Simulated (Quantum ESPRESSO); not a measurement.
# Vibrational spectrum of crystalline Pt

Pt in the cubic space group Fm3̄m, a = 3.967 Å. The plot shows phonons computed with PBE in Quantum ESPRESSO from force constants that density-functional perturbation theory gave on 4 × 4 × 4 wavevectors (a plane-wave cutoff of 1143 eV and 12 × 12 × 12 k-points).

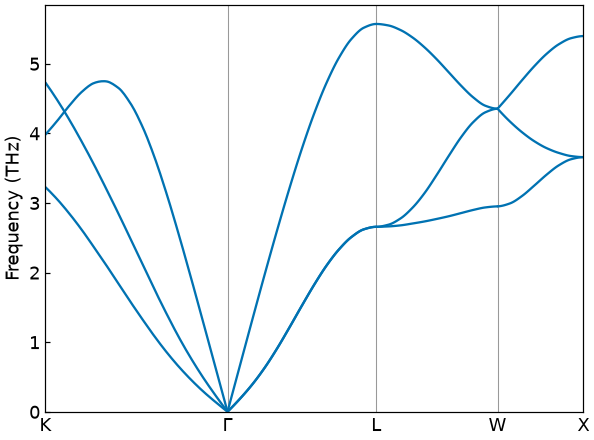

One atom in the primitive cell leaves just the three acoustic branches. The highest frequency on these lines is 5.57 THz, at L. Next to Γ, towards K, the slopes of the three acoustic branches are 0.8, 1.3 and 3.6 km/s; these are the speeds of sound in that direction. Along Γ–L, for example, the two lowest branches coincide: they are the transverse acoustic pair, which reaches 2.66 THz at L.

Wall times in the study that this comes from, which may hold more runs than are used here (PBE, Pt, 1 atom, cutoff 1142.9 eV), all on 8 MPI ranks of Arm Neoverse N1, shared host:

| program | run | k-mesh | q-mesh | wall time |
| --- | --- | --- | --- | --- |
| Quantum ESPRESSO's pw.x | SCF | 12×12×12 | – | 6.2 s |
| Quantum ESPRESSO's ph.x | phonons by linear response | 12×12×12 | 4×4×4 | 19 min |
| Quantum ESPRESSO's epw.x | Wannier functions and couplings on the coarse meshes | 8×8×8 | 4×4×4 | 8.9 min |

Each time is that of one step. Some steps read the files of earlier runs, which need not all be listed here.

[This study's Quantum ESPRESSO runs used version 7.5.]
